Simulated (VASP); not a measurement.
# How U changes CoSi, part 4 of 4

Aim: follow the moments and the gap of CoSi as U grows. The start is a cell from a database of measured crystal structures.

VASP 6.6.1, plane waves and PAW; the level of theory is named at each step.

Still holding for the runs below: The magnetic state follows from one typed start and may not be the lowest. The k-mesh is coarse for a metal. A U on the itinerant d states of such a compound is hard to justify; it moves the bands at the Fermi level and favours large moments.

So far. Step 10 (Series over U, start order fm, U 8): Energy at zero smearing: -30.37093 eV. Step 10 (Series over U, start order fm, U 8): The run ends at a pressure of 9.64 GPa, with forces up to 0.33 eV/Å.

The database entry behind the starting cell differs from later determinations by our own check (0.1 to 0.3 % short, probably kX units), so it need not match the best structure at ambient conditions.

## 11. Series over U, start order AFM, U 8

This step: PBE, DFT+U (Co d 8 eV), spin-polarised from an antiferromagnetic start; plane waves and PAW (Co, Si) (VASP 6.6.1).

INCAR

```
SYSTEM = CoSi
PREC = Normal
ENCUT = 350
EDIFF = 1E-06
NELM = 150
ISMEAR = 0
SIGMA = 0.05
LREAL = .FALSE.
ALGO = Normal
GGA = PE
NBANDS = 40
ISPIN = 2
MAGMOM = 2 -2 2 -2 0 0 0 0
LDAU = .TRUE.
LDAUTYPE = 2
LDAUL = 2 -1
LDAUU = 8 0
LDAUJ = 0 0
LDAUPRINT = 1
LASPH = .TRUE.
LMAXMIX = 4
LORBIT = 11
LWAVE = .FALSE.
LCHARG = .FALSE.
AMIX = 0.2
BMIX = 1E-04
AMIX_MAG = 0.8
BMIX_MAG = 1E-04
NEDOS = 1200
```

POSCAR

```
CoSi
1.0
    4.4380000000      0.0000000000      0.0000000000
    0.0000000000      4.4380000000      0.0000000000
    0.0000000000      0.0000000000      4.4380000000
Co Si
4 4
Direct
    0.8600000000      0.6400000000      0.3600000000
    0.6400000000      0.3600000000      0.8600000000
    0.3600000000      0.8600000000      0.6400000000
    0.1400000000      0.1400000000      0.1400000000
    0.1570000000      0.3430000000      0.6570000000
    0.3430000000      0.6570000000      0.1570000000
    0.6570000000      0.1570000000      0.3430000000
    0.8430000000      0.8430000000      0.8430000000
```

KPOINTS

```
Automatic mesh
0
Gamma
4 4 4
0 0 0
```

PAW data sets: Co and Si (PBE family, release 64).

Command:

```bash
mpirun -np 1 vasp_std
```

The program printed:

```text
[... set-up lines as in an earlier step ...]
 entering main loop
       N       E                     dE             d eps       ncg     rms          rms(c)
DAV:   1     0.314759066078E+03    0.31476E+03   -0.16744E+04  4320   0.111E+03
DAV:   2    -0.399313134359E+01   -0.31875E+03   -0.29960E+03  4336   0.280E+02
DAV:   3    -0.291568254655E+02   -0.25164E+02   -0.24423E+02  5120   0.100E+02
DAV:   4    -0.297246636740E+02   -0.56784E+00   -0.56637E+00  4888   0.144E+01
[...]
DAV:  92    -0.299702373571E+02   -0.27079E-04   -0.17470E-04  5984   0.994E-02    0.423E-02
DAV:  93    -0.299702564013E+02   -0.19044E-04   -0.10241E-05  5016   0.459E-02    0.422E-02
DAV:  94    -0.299702572177E+02   -0.81644E-06   -0.75974E-06  4856   0.401E-02
   1 F= -.29970257E+02 E0= -.29968271E+02  d E =-.397144E-02  mag=     0.0000
```

It took 6.3 min on 1 MPI rank of AMD EPYC 7R43, shared host; peak memory 0.15 GiB.

Parts of OUTCAR (step 11):

```text
  Total       15.3963956     12.5637397     12.3832401      0.0000000      0.0000000      0.0000000
  in kB      282.2069791    230.2860443    226.9775904      0.0000000      0.0000000      0.0000000
  external PRESSURE =     246.4902046 kB  Pullay stress =       0.0000000 kB

 POSITION                                       TOTAL-FORCE (eV/Angst)
 -----------------------------------------------------------------------------------
      3.81668      2.84032      1.59768        -0.211850      0.020847     -0.324058
      2.84032      1.59768      3.81668         0.211850     -0.020847     -0.324058
      1.59768      3.81668      2.84032        -0.211850     -0.020847      0.324058
      0.62132      0.62132      0.62132         0.211850      0.020847      0.324058
      0.69677      1.52223      2.91577        -0.215179      0.267550     -0.207661
      1.52223      2.91577      0.69677         0.215179     -0.267550     -0.207661
      2.91577      0.69677      1.52223        -0.215179     -0.267550      0.207661
      3.74123      3.74123      3.74123         0.215179      0.267550      0.207661
 -----------------------------------------------------------------------------------
    total drift:                               -0.000009     -0.000007     -0.000000

  FREE ENERGIE OF THE ION-ELECTRON SYSTEM (eV)
  ---------------------------------------------------
  free  energy   TOTEN  =       -29.9702572177 eV

  energy  without entropy=      -29.9662857810  energy(sigma->0) =      -29.96827150

 magnetization (x)
# of ion       s       p       d       tot
------------------------------------------
    1        0.018   0.019   1.735   1.771
    2       -0.018  -0.019  -1.735  -1.771
    3        0.018   0.019   1.735   1.771
    4       -0.018  -0.019  -1.735  -1.771
    5        0.008   0.007   0.000   0.015
    6       -0.008  -0.007   0.000  -0.015
    7        0.008   0.007   0.000   0.015
    8       -0.008  -0.007   0.000  -0.015
--------------------------------------------------
tot          0.000   0.000   0.000   0.000

[... 2 parts as in an earlier step ...]

[... 1 further part left out ...]
[key lines of the parts left out:]
E-fermi :  12.7390
```

Spin moment in the PAW sphere by atom:

| atom | spin moment in the PAW sphere (μB) |
| --- | --- |
| Co1 | 1.77 |
| Co2 | -1.77 |
| Co3 | 1.77 |
| Co4 | -1.77 |
| Si5 | 0.01 |
| Si6 | -0.01 |
| Si7 | 0.01 |
| Si8 | -0.01 |

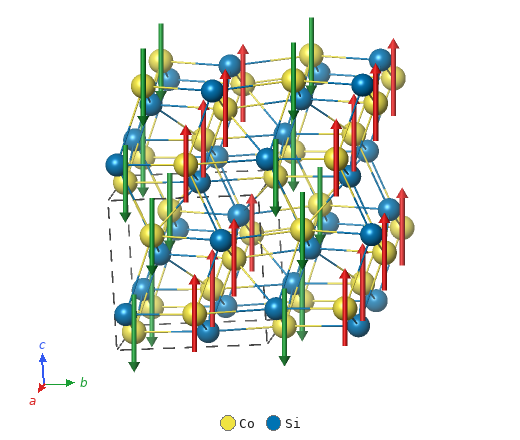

Spin moment in the PAW sphere as arrows, the longest 1.77 μB. Up and down stand for the sign. Arrows give size and sign along the axis of quantisation, drawn up and down the page. The two directions have two colours. 2×2×2 cells are drawn.

Energy at zero smearing: -29.96827 eV.

## 12. Summary

This step: DFT+U series, PBE; plane waves and PAW (VASP 6.6.1).

No new run; the numbers come from the runs before.

Energies at different U are not comparable. U series, by row:

| U (eV) | J (eV) | LDAUTYPE | start | energy (eV/atom) | mean moment (μB) | gap on the mesh (eV) | pressure (GPa) |
| --- | --- | --- | --- | --- | --- | --- | --- |
| 0 | 0 | - | fm | -6.842 | 0 | 0 | -0.7044 |
| 0 | 0 | - | afm | -6.842 | 0 | 0 | -0.7347 |
| 2 | 0 | 2 | fm | -5.941 | 0 | 0 | -4.842 |
| 2 | 0 | 2 | afm | -5.941 | 0.001 | 0 | -4.837 |
| 4 | 0 | 2 | fm | -5.09 | 1.098 | 0 | 2.402 |
| 4 | 0 | 2 | afm | -5.073 | 0.781 | 0.3566 | -4.239 |
| 6 | 0.9 | 1 | fm | -4.756 | 1.152 | 0 | 3.985 |
| 6 | 0.9 | 1 | afm | -4.686 | 0.967 | 0.4428 | 0.3945 |
| 8 | 0 | 2 | fm | -3.796 | 1.373 | 0 | 9.637 |
| 8 | 0 | 2 | afm | -3.746 | 1.771 | 0 | 24.65 |

## 13. Summary of results

```yaml
u_0_ev_j_0_ev_fm_start: mean size of the moments 0.00 μB
u_0_ev_j_0_ev_afm_start: mean size of the moments 0.00 μB
u_2_ev_j_0_ev_fm_start: mean size of the moments 0.00 μB
u_2_ev_j_0_ev_afm_start: mean size of the moments 0.00 μB
u_4_ev_j_0_ev_fm_start: mean size of the moments 1.10 μB
u_4_ev_j_0_ev_afm_start: mean size of the moments 0.78 μB
u_6_ev_j_0p9_ev_fm_start: mean size of the moments 1.15 μB
u_6_ev_j_0p9_ev_afm_start: mean size of the moments 0.97 μB
u_8_ev_j_0_ev_fm_start: mean size of the moments 1.37 μB
u_8_ev_j_0_ev_afm_start: mean size of the moments 1.77 μB
```

What this shows: For the ferromagnetic start without J, from U = 0 to 8 eV the mean moment goes from 0.00 to 1.37 μB, the cell stays metallic, and the pressure goes from -0.7 to 9.6 GPa. A jump between neighbouring rows can also mean that the runs ended in different spin or orbital states. U acts inside the PAW spheres, so the same number means something else in a code with other projectors.

[Lines on the potential files, build, host, timing and source positions are cut from VASP's logs without a mark.]

[Logs are printed without paths, hosts, clocks, repeated set-up lines and the standing remarks that a program may print on its own settings, such as how far it seeks lower states.]

[Hosts, paths, dates, database ids (printed as entryN), source tags and the programs' standing remarks are cut or masked in the printed files.]

[Runs that stopped without an error message from VASP are left out.]

[In band tables of VASP the shares of atoms and orbitals are scaled to a sum of 1 inside the atoms' spheres.]
